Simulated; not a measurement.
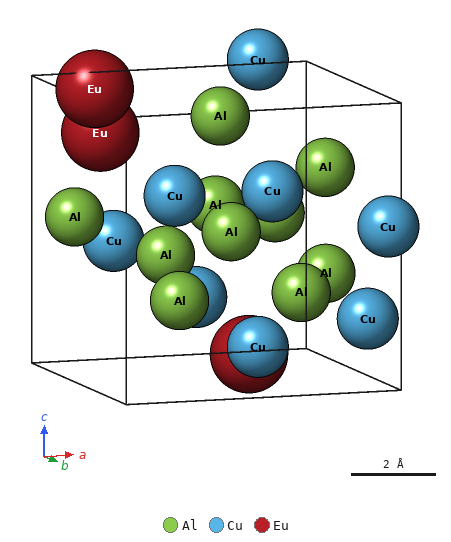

The structure as given in the input (spheres-only view of the cell of the calculation, seen at an oblique angle). An atom can appear more than once, as a periodic image.

Molecular dynamics, with input and output: EuAl3Cu2 (part 1 of 6)

System: EuAl3Cu2 (disordered cell, 18 atoms in the cell).
Method: DFT PBE, scalar-relativistic, plane waves, PAW, spin-polarised.

The structure derives from a Materials Project entry. It belongs to a series of runs on one base structure; here: quench, thermostat set-point from 2400 to 300 K. Figures and captions count atoms from 1; the log counts them from 0 in places.

**The input**
```yaml
crystal:
  lattice:
    - [6.9871288735, 0.0, 0.0]
    - [0.0, 6.9871288735, 0.0]
    - [0.0, 0.0, 6.9871288735]
  atoms:
    - { symbol: Al, position: [0.2945914497, 0.5591555472, 0.4409678583] }
    - { symbol: Al, position: [0.5743985902, 0.3254636568, 0.8778857253] }
    - { symbol: Al, position: [0.3751105258, 0.8517242607, 0.654115358] }
    - { symbol: Al, position: [0.8324692538, 0.4314114555, 0.2661273706] }
    - { symbol: Al, position: [0.7369389553, 0.9688149409, 0.4154295043] }
    - { symbol: Al, position: [0.4398286745, 0.2860807855, 0.2365910346] }
    - { symbol: Al, position: [0.0957849859, 0.1759860599, 0.5288610696] }
    - { symbol: Al, position: [0.6788027344, 0.6017094013, 0.576250119] }
    - { symbol: Al, position: [0.7439778926, 0.9412882604, 0.7799241572] }
    - { symbol: Cu, position: [0.4520814347, 0.198292095, 0.5877917971] }
    - { symbol: Cu, position: [0.031785198, 0.7730618881, 0.5353192838] }
    - { symbol: Cu, position: [0.2773669032, 0.9339296903, 0.3509888493] }
    - { symbol: Cu, position: [0.9487555307, 0.7962373636, 0.2220854382] }
    - { symbol: Cu, position: [0.7847746938, 0.1113277588, 0.0327555491] }
    - { symbol: Cu, position: [0.7850987079, 0.2645193871, 0.5963130731] }
    - { symbol: Eu, position: [0.1864773347, 0.1250663469, 0.962420536], spin: 7.31 }
    - { symbol: Eu, position: [0.0626044567, 0.5442179788, 0.8776634592], spin: 7.31 }
    - { symbol: Eu, position: [0.5335425412, 0.7472829296, 0.1122871715], spin: 7.31 }
basis:
  ecutwfc: 420
kpoints:
  mp_grid: { grid: [1, 1, 1] }
hamiltonian:
  xc: pbe
scf:
  occupations: { method: gaussian, width: 0.1 }
  lower_state_search: "off"
  convergence: { dr2_threshold: 1.0e-06 }
output:
  forces: true
  stress: true
  eigenvalues: true
  populations: true
magnetization:
  spin_polarized: true
md:
  timestep: 3.0
  n_steps: 240
  ensemble: nvt_langevin
  friction: 0.04
  temperature: 2400
  initial_velocities: maxwell_boltzmann
  seed: 130247
  temperature_schedule: [{ n_steps: 240, end_temperature: 300 }]
```

Run as:
```bash
dft run input.yaml --threads 8 --pin off --max-ram 14336MiB --backend cpu --events-out ev --progress --plain --runs-dir out
```

**Output**
```
Warning: md: disabling space-group detection — thermal motion breaks the input geometry's symmetry, so no spatial operation reduces the k-mesh or symmetrises the density; time reversal is kept, so that k and −k are solved as one point where they differ and the mesh holds both, and exact exchange and, on two spinor components, a DFT+U term hold to it where the run has them: on two components no moment then forms, and a state that bears one, which a typed moment (crystal.atoms[].spin; refused beside efield: under a hybrid functional) reaches, can lie lower, under hf by electronvolts; crystal.symmetry.detect: false (a key that needs symmetry detection or time reversal refuses this as the deck is read) with time_reversal: false beside it drops time reversal too
Warning: scf.convergence.dr2_threshold = 1e-6 eV is looser than this run's default, which is 1e-7 eV or tighter. The error in the forces grows as the threshold's square root, so leave the key out unless less accurate forces are enough
Warning: output.stress: scf.convergence.dr2_threshold = 1e-6 eV is looser than the 1.8e-9 eV advised for a printed stress (1e-10 eV for each atom of the cell: 18). What an SCF threshold leaves in a stress goes as its square root, and in the free energy as the threshold itself, and one threshold admits the most on a small cell: of the crystals measured, under no hybrid functional and no lock of the moments, on runs that ended without the residual-converged pass, on stresses that held no estimate of that error, the worst erred by over 100 MPa in a component at 1e-7 eV an atom and by under 5 at 1e-10. Set scf.convergence.dr2_threshold to 1.8e-9 eV or tighter. The threshold is an SCF's pass mark: one that does not reach it within its budget of iterations ends unconverged, or closes short of it on a stop that the run arms, and scf.convergence.dr2_threshold's page says what that costs each kind of run
Eu: projections on atomic orbitals take those of the free atom [Kr 4d10] 4f7 5s2 5p6 5d0 6s2, of charge +0.00 (hamiltonian.pseudopotentials.projection_atoms); the dataset's partial waves leave at most 1.0e-3 of an orbital's norm unspanned inside its sphere
Engine: dft, aarch64-unknown-linux-gnu
Pseudopotentials: kind: paw
Pseudopotential: Al, paw, valence charge 3, recommended cutoff 420 eV (normal), Al.paw
Pseudopotential: Cu, paw, valence charge 19, recommended cutoff 420 eV (normal), Cu.paw
Pseudopotential: Eu, paw, valence charge 17, recommended cutoff 420 eV (normal), Eu.paw
Functional definition: PBE
  parameter kappa = 0.804
  parameter beta = 0.06672455060314922
  exchange = pbe_x(kappa = kappa, mu = beta*pi^2/3)
  correlation = pbe_c(beta = beta)
Crystal: 18 atoms, lattice volume = 341.111 Å³
Basis set: ecut = 420 eV, 6667 PW (Γ), exchange–correlation on 96×96×96 points (8 copies of the dense FFT grid, shifted against one another)
Bands: 129, of which v1, the nominal top of the filled ones, is band 96 counted from 1 (95 counted from 0)
Symmetry: 1 space group operations
k-points: 1
Non-local potential: Al, projectors of the file, l = 0: 2, l = 1: 2, l = 2: 1
Non-local potential: Cu, projectors of the file, l = 0: 3, l = 1: 2, l = 2: 3, l = 3: 1
Non-local potential: Eu, projectors of the file, l = 0: 3, l = 1: 2, l = 2: 2, l = 3: 3
PAW form: soft (Blöchl's): semilocal exchange-correlation on the pseudo side does not see the compensation charge
PAW one-centre angular grid: Al, 110 points (default); XC on 64 Gauss nodes
PAW one-centre angular grid: Cu, 590 points (default); XC on 64 Gauss nodes
PAW one-centre angular grid: Eu, 590 points (default); XC on 64 Gauss nodes
Initial density: superposition of atomic densities (chi_scale 0.1, normalization cell)
Starting moments: Σ|m| = 21.93 μB on 3 of 18 sites
Initial wavefunctions: pseudopotential atomic-orbital guess
Functional: x = pbe(κ = 0.804, μ = 0.2195149727645171), c = pbe(β = 0.06672455060314922)
SCF iter   1: F=—  HF=-70900.078040 eV  |F-HF|=—  |Δ(HF+E_count)|=         —  Δρ=2.26e-1 (↑2.26e-1 ↓1.85e-1)  dr2=2.16e2  dr2_m=7.80e1  M=22.693 μB ∫|m|=23.648 μB  β_m=1.00  ethr=3.10e-3  ⟨swp⟩=7.0  Hψ=1094  notcnv=0  defer=1
preconditioner: auto → Kerker (q_TF=auto, 2.479 Å⁻¹)  [metal: Δε(μ)=0.063 eV  Ē_g=6.845 eV  σ=0.100 eV  W_gap=0.33  n_scr=80 (ndim 8)  ℏωp=23.6 eV  f_vac=0.000  D(μ)=15.80/eV (n_scr^D=146)]
spin=Collinear: Kerker preconditioning applied to the charge; magnetization (m = ρ↑ − ρ↓) channel mixes plain (no charge-response kernel on spin).
SCF iter   2: F=—  HF=-70881.531769 eV  |F-HF|=—  |Δ(HF+E_count)|=    1.85e1  Δρ=1.01e-1 (↑1.01e-1 ↓6.11e-2)  dr2=6.35e1  dr2_m=3.48e0  M=18.050 μB ∫|m|=18.791 μB  β_m=0.30  ethr=3.10e-3  ⟨swp⟩=4.0  Hψ=716  notcnv=0  defer=31
SCF iter   3: F=—  HF=-70883.202014 eV  |F-HF|=—  |Δ(HF+E_count)|=    1.67e0  Δρ=6.90e-2 (↑6.90e-2 ↓2.04e-2)  dr2=1.17e1  dr2_m=5.18e0  M=22.147 μB ∫|m|=22.594 μB  β_m=1.00  ethr=3.10e-3  ⟨swp⟩=4.5  Hψ=656  notcnv=0  defer=33
SCF iter   4: F=—  HF=-70886.437935 eV  |F-HF|=—  |Δ(HF+E_count)|=    3.24e0  Δρ=3.76e-2 (↑3.76e-2 ↓1.01e-2)  dr2=6.44e0  dr2_m=9.44e-1  M=22.083 μB ∫|m|=22.525 μB  β_m=1.00  ethr=3.10e-3  ⟨swp⟩=3.5  Hψ=456  notcnv=0  defer=33
SCF iter   5: F=—  HF=-70890.704574 eV  |F-HF|=—  |Δ(HF+E_count)|=    4.27e0  Δρ=2.06e-1 (↑2.06e-1 ↓1.15e-2)  dr2=1.69e2  dr2_m=3.33e1  M=16.191 μB ∫|m|=16.998 μB  β_m=0.30  ethr=3.10e-3  ⟨swp⟩=4.5  Hψ=631  notcnv=0  defer=34
SCF iter   6: F=—  HF=-70892.454892 eV  |F-HF|=—  |Δ(HF+E_count)|=    1.75e0  Δρ=1.82e-1 (↑1.82e-1 ↓2.97e-2)  dr2=1.32e2  dr2_m=2.62e1  M=16.005 μB ∫|m|=16.697 μB  β_m=0.30  ethr=3.10e-3  ⟨swp⟩=3.5  Hψ=525  notcnv=0  defer=33
SCF iter   7: F=—  HF=-70893.398200 eV  |F-HF|=—  |Δ(HF+E_count)|=   9.43e-1  Δρ=2.31e-1 (↑2.31e-1 ↓3.23e-2)  dr2=2.30e2  dr2_m=4.23e1  M=16.048 μB ∫|m|=17.086 μB  β_m=0.30  ethr=3.10e-3  ⟨swp⟩=4.0  Hψ=541  notcnv=0  defer=30
SCF iter   8: F=—  HF=-70891.949884 eV  |F-HF|=—  |Δ(HF+E_count)|=    1.45e0  Δρ=5.80e-2 (↑5.80e-2 ↓4.46e-2)  dr2=7.45e0  dr2_m=6.66e0  M=21.562 μB ∫|m|=21.764 μB  β_m=1.00  ethr=3.10e-3  ⟨swp⟩=2.5  Hψ=552  notcnv=0  defer=33
SCF iter   9: F=—  HF=-70892.800536 eV  |F-HF|=—  |Δ(HF+E_count)|=   8.51e-1  Δρ=5.59e-2 (↑5.59e-2 ↓1.08e-2)  dr2=1.04e1  dr2_m=2.59e0  M=22.192 μB ∫|m|=22.552 μB  β_m=1.00  ethr=3.10e-3  ⟨swp⟩=3.5  Hψ=606  notcnv=0  defer=33
SCF iter  10: F=—  HF=-70891.240123 eV  |F-HF|=—  |Δ(HF+E_count)|=    1.56e0  Δρ=5.24e-2 (↑5.24e-2 ↓4.95e-3)  dr2=1.17e1  dr2_m=2.13e0  M=21.549 μB ∫|m|=21.739 μB  β_m=0.30  ethr=3.10e-3  ⟨swp⟩=4.5  Hψ=626  notcnv=0  defer=31
SCF iter  11: F=—  HF=-70891.718308 eV  |F-HF|=—  |Δ(HF+E_count)|=   4.78e-1  Δρ=8.63e-2 (↑8.63e-2 ↓8.20e-3)  dr2=3.65e1  dr2_m=5.00e0  M=20.205 μB ∫|m|=20.421 μB  β_m=0.30  ethr=3.10e-3  ⟨swp⟩=3.5  Hψ=463  notcnv=0  defer=30
SCF iter  12: F=—  HF=-70891.675147 eV  |F-HF|=—  |Δ(HF+E_count)|=   4.32e-2  Δρ=3.80e-2 (↑3.80e-2 ↓1.62e-2)  dr2=3.30e0  dr2_m=2.02e0  M=21.835 μB ∫|m|=22.067 μB  β_m=0.30  ethr=3.10e-3  ⟨swp⟩=3.5  Hψ=454  notcnv=0  defer=34
SCF iter  13: F=—  HF=-70891.915994 eV  |F-HF|=—  |Δ(HF+E_count)|=   2.41e-1  Δρ=2.63e-2 (↑2.63e-2 ↓1.13e-2)  dr2=1.66e0  dr2_m=9.64e-1  M=21.972 μB ∫|m|=22.238 μB  β_m=0.30  ethr=1.72e-3  ⟨swp⟩=3.0  Hψ=291  notcnv=0  defer=34
SCF iter  14: F=—  HF=-70892.396631 eV  |F-HF|=—  |Δ(HF+E_count)|=   4.81e-1  Δρ=9.20e-2 (↑9.20e-2 ↓1.11e-2)  dr2=3.31e1  dr2_m=6.46e0  M=18.623 μB ∫|m|=19.082 μB  β_m=0.30  ethr=8.63e-4  ⟨swp⟩=4.0  Hψ=455  notcnv=0  defer=32
SCF iter  15: F=—  HF=-70892.231012 eV  |F-HF|=—  |Δ(HF+E_count)|=   1.66e-1  Δρ=3.81e-2 (↑3.81e-2 ↓1.24e-2)  dr2=2.52e0  dr2_m=1.97e0  M=22.063 μB ∫|m|=22.385 μB  β_m=1.00  ethr=8.63e-4  ⟨swp⟩=4.5  Hψ=638  notcnv=0  defer=32
SCF iter  16: F=—  HF=-70891.935236 eV  |F-HF|=—  |Δ(HF+E_count)|=   2.96e-1  Δρ=1.19e-2 (↑1.19e-2 ↓2.17e-3)  dr2=6.36e-1  dr2_m=1.04e-1  M=22.004 μB ∫|m|=22.308 μB  β_m=0.30  ethr=8.63e-4  ⟨swp⟩=3.5  Hψ=560  notcnv=0  defer=30
Mixer restart at iter 16: flushing history
spin-set hold released at iteration 16 (site moments' squared step at or under half its running peak, from the soft ceiling on): the magnetisation degrees of freedom join the quasi-Newton model from the next iteration; the mixer history was flushed
SCF iter  17: F=—  HF=-70892.055083 eV  |F-HF|=—  |Δ(HF+E_count)|=   1.20e-1  Δρ=4.08e-2 (↑4.08e-2 ↓2.70e-3)  dr2=6.28e0  dr2_m=1.34e0  M=20.944 μB ∫|m|=21.177 μB  β_m=0.13  ethr=3.31e-4  ⟨swp⟩=3.0  Hψ=560  notcnv=0  defer=34  recentre
SCF iter  18: F=—  HF=-70891.973282 eV  |F-HF|=—  |Δ(HF+E_count)|=   8.18e-2  Δρ=1.20e-2 (↑1.20e-2 ↓1.86e-3)  dr2=6.56e-1  dr2_m=1.08e-1  M=21.979 μB ∫|m|=22.261 μB  β_m=0.14  ethr=3.31e-4  ⟨swp⟩=3.0  Hψ=595  notcnv=0  defer=32
SCF iter  19: F=—  HF=-70891.986253 eV  |F-HF|=—  |Δ(HF+E_count)|=   1.30e-2  Δρ=8.74e-3 (↑8.74e-3 ↓1.56e-3)  dr2=3.58e-1  dr2_m=5.69e-2  M=21.985 μB ∫|m|=22.271 μB  β_m=0.08  ethr=3.31e-4  ⟨swp⟩=3.0  Hψ=260  notcnv=0  defer=32
SCF iter  20: F=—  HF=-70891.990453 eV  |F-HF|=—  |Δ(HF+E_count)|=   4.20e-3  Δρ=6.11e-3 (↑6.11e-3 ↓1.26e-3)  dr2=1.90e-1  dr2_m=2.84e-2  M=21.959 μB ∫|m|=22.229 μB  β_m=0.06  ethr=1.86e-4  ⟨swp⟩=1.5  Hψ=276  notcnv=0  defer=34
SCF iter  21: F=—  HF=-70892.000891 eV  |F-HF|=—  |Δ(HF+E_count)|=   1.04e-2  Δρ=1.57e-3 (↑1.57e-3 ↓9.10e-4)  dr2=5.37e-3  dr2_m=3.75e-3  M=21.923 μB ∫|m|=22.181 μB  β_m=0.56  ethr=9.87e-5  ⟨swp⟩=3.5  Hψ=289  notcnv=0  defer=34
SCF iter  22: F=—  HF=-70892.020666 eV  |F-HF|=—  |Δ(HF+E_count)|=   1.98e-2  Δρ=9.22e-3 (↑9.22e-3 ↓3.82e-4)  dr2=3.18e-1  dr2_m=6.82e-2  M=21.888 μB ∫|m|=22.148 μB  β_m=0.56  ethr=2.80e-6  ⟨swp⟩=3.0  Hψ=446  notcnv=0  defer=29
SCF iter  23: F=—  HF=-70892.014576 eV  |F-HF|=—  |Δ(HF+E_count)|=   6.09e-3  Δρ=3.00e-3 (↑3.00e-3 ↓3.32e-4)  dr2=3.01e-2  dr2_m=7.50e-3  M=21.940 μB ∫|m|=22.211 μB  β_m=0.56  ethr=2.80e-6  ⟨swp⟩=3.0  Hψ=411  notcnv=0  defer=29
SCF iter  24: F=—  HF=-70892.014491 eV  |F-HF|=—  |Δ(HF+E_count)|=   8.51e-5  Δρ=2.64e-3 (↑2.64e-3 ↓1.49e-4)  dr2=2.80e-2  dr2_m=5.45e-3  M=21.959 μB ∫|m|=22.243 μB  β_m=0.61  ethr=2.80e-6  ⟨swp⟩=3.0  Hψ=344  notcnv=0  defer=29
SCF iter  25: F=—  HF=-70892.013869 eV  |F-HF|=—  |Δ(HF+E_count)|=   6.22e-4  Δρ=9.08e-4 (↑9.08e-4 ↓2.66e-4)  dr2=3.58e-3  dr2_m=6.08e-4  M=21.965 μB ∫|m|=22.251 μB  β_m=0.54  ethr=2.80e-6  ⟨swp⟩=2.0  Hψ=304  notcnv=0  defer=29
SCF iter  26: F=—  HF=-70892.013755 eV  |F-HF|=—  |Δ(HF+E_count)|=   1.14e-4  Δρ=4.03e-4 (↑4.03e-4 ↓2.08e-4)  dr2=9.05e-4  dr2_m=8.59e-5  M=21.970 μB ∫|m|=22.261 μB  β_m=0.41  ethr=1.87e-6  ⟨swp⟩=2.0  Hψ=280  notcnv=0  defer=29
SCF iter  27: F=—  HF=-70892.013779 eV  |F-HF|=—  |Δ(HF+E_count)|=   2.33e-5  Δρ=2.26e-4 (↑2.26e-4 ↓4.51e-5)  dr2=2.06e-4  dr2_m=4.22e-5  M=21.973 μB ∫|m|=22.267 μB  β_m=0.51  ethr=4.71e-7  ⟨swp⟩=2.0  Hψ=282  notcnv=0  defer=29
SCF iter  28: F=—  HF=-70892.013790 eV  |F-HF|=—  |Δ(HF+E_count)|=   1.08e-5  Δρ=1.99e-4 (↑1.99e-4 ↓4.93e-5)  dr2=1.79e-4  dr2_m=2.96e-5  M=21.971 μB ∫|m|=22.264 μB  β_m=0.42  ethr=1.07e-7  ⟨swp⟩=1.5  Hψ=262  notcnv=0  defer=29
SCF iter  29: F=—  HF=-70892.013785 eV  |F-HF|=—  |Δ(HF+E_count)|=   4.54e-6  Δρ=1.56e-4 (↑1.56e-4 ↓1.91e-5)  dr2=1.09e-4  dr2_m=1.89e-5  M=21.971 μB ∫|m|=22.264 μB  β_m=0.34  ethr=9.35e-8  ⟨swp⟩=1.0  Hψ=229  notcnv=0  defer=29
SCF iter  30: F=—  HF=-70892.013783 eV  |F-HF|=—  |Δ(HF+E_count)|=   2.07e-6  Δρ=7.73e-5 (↑7.73e-5 ↓2.65e-5)  dr2=3.34e-5  dr2_m=4.38e-6  M=21.971 μB ∫|m|=22.264 μB  β_m=0.28  ethr=5.69e-8  ⟨swp⟩=1.0  Hψ=229  notcnv=0  defer=29
SCF iter  31: F=—  HF=-70892.013781 eV  |F-HF|=—  |Δ(HF+E_count)|=   1.69e-6  Δρ=3.94e-5 (↑3.94e-5 ↓9.17e-6)  dr2=9.08e-6  dr2_m=1.26e-6  M=21.971 μB ∫|m|=22.264 μB  β_m=0.33  ethr=1.74e-8  ⟨swp⟩=1.5  Hψ=230  notcnv=0  defer=29
SCF iter  32: F=—  HF=-70892.013781 eV  |F-HF|=—  |Δ(HF+E_count)|=   3.98e-7  Δρ=1.63e-5 (↑1.63e-5 ↓5.72e-6)  dr2=2.24e-6  dr2_m=2.10e-7  M=21.971 μB ∫|m|=22.264 μB  β_m=0.50  ethr=4.73e-9  ⟨swp⟩=1.0  Hψ=229  notcnv=0  defer=29
SCF iter  33: F=—  HF=-70892.013781 eV  |F-HF|=—  |Δ(HF+E_count)|=   7.46e-8  Δρ=3.02e-5 (↑3.02e-5 ↓4.15e-6)  dr2=3.88e-6  dr2_m=7.40e-7  M=21.971 μB ∫|m|=22.265 μB  β_m=0.44  ethr=1.17e-9  ⟨swp⟩=2.0  Hψ=259  notcnv=0  defer=29
SCF iter  34: F=—  HF=-70892.013781 eV  |F-HF|=—  |Δ(HF+E_count)|=   1.11e-8  Δρ=1.83e-5 (↑1.83e-5 ↓4.29e-6)  dr2=1.62e-6  dr2_m=2.36e-7  M=21.971 μB ∫|m|=22.265 μB  β_m=0.36  ethr=1.17e-9  ⟨swp⟩=1.5  Hψ=234  notcnv=0  defer=29
SCF iter  35: F=-70892.013780 eV  HF=-70892.013781 eV  |F-HF|=4.60e-7  |Δ(HF+E_count)|=   5.18e-8  Δρ=9.43e-6 (↑9.43e-6 ↓2.72e-6)  dr2=4.52e-7  dr2_m=6.76e-8  M=21.971 μB ∫|m|=22.265 μB  ethr=5.21e-10  ⟨swp⟩=12.5  Hψ=1190  notcnv=0
SCF 1 converged in 35 iterations: F = -70892.013780 eV  dr2 = 4.52e-7
  greatest PAW one-centre occupation: 1.000 electrons in one spin orbital (limit 2), on the Eu atom at site 15 (counted from 0), in its partial waves of l = 0
md step     0: t =     0.00 fs  T =  2266.7 K (target 2400.0 K)  F+E_penalty+E_count = -70892.01378040 eV  E_kin = 5.273808 eV  P_inst = 3.4492 GPa  (35 SCF iters)
Initial density: handed on by an earlier stage of this run
Starting moments: Σ|m| = 21.93 μB on 3 of 18 sites; this step starts from the density that it was given
Initial wavefunctions: those handed on with the density
iter 1 solved again at ethr=2.93e-5 eV; its pass at ethr=3.10e-3 eV (dr2=5.62e-2 eV) is discarded
```

The PBE dynamics run behind this (18 atoms in its input) took 8.7 min on 8 threads of Arm Neoverse V2, with a peak memory of 0.65 GiB. The host was shared, so the time is rough. The program was a development build.
